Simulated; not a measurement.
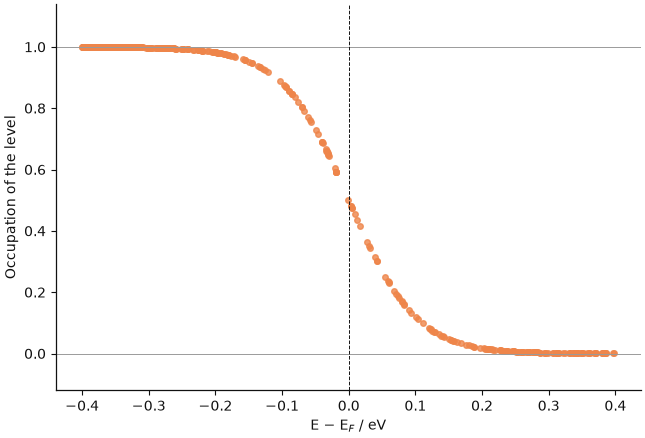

Occupations of the one-electron levels of the k mesh against their energy, from a run on EuCo$_{2}$P$_{2}$, space group I4/mmm, 5 atoms in the cell, with the program.

**Name the smearing function and its width.**

Fermi-Dirac smearing with a width of 0.05 eV. The occupations stay between 0 and 1 and have long exponential tails; the slope at the Fermi level is 1/(4 × width).

Timing: the run behind this (5 atoms in its input) took 2.1 min (wall time) on one thread of Arm Neoverse V1. The host was shared, and the program was a development build.
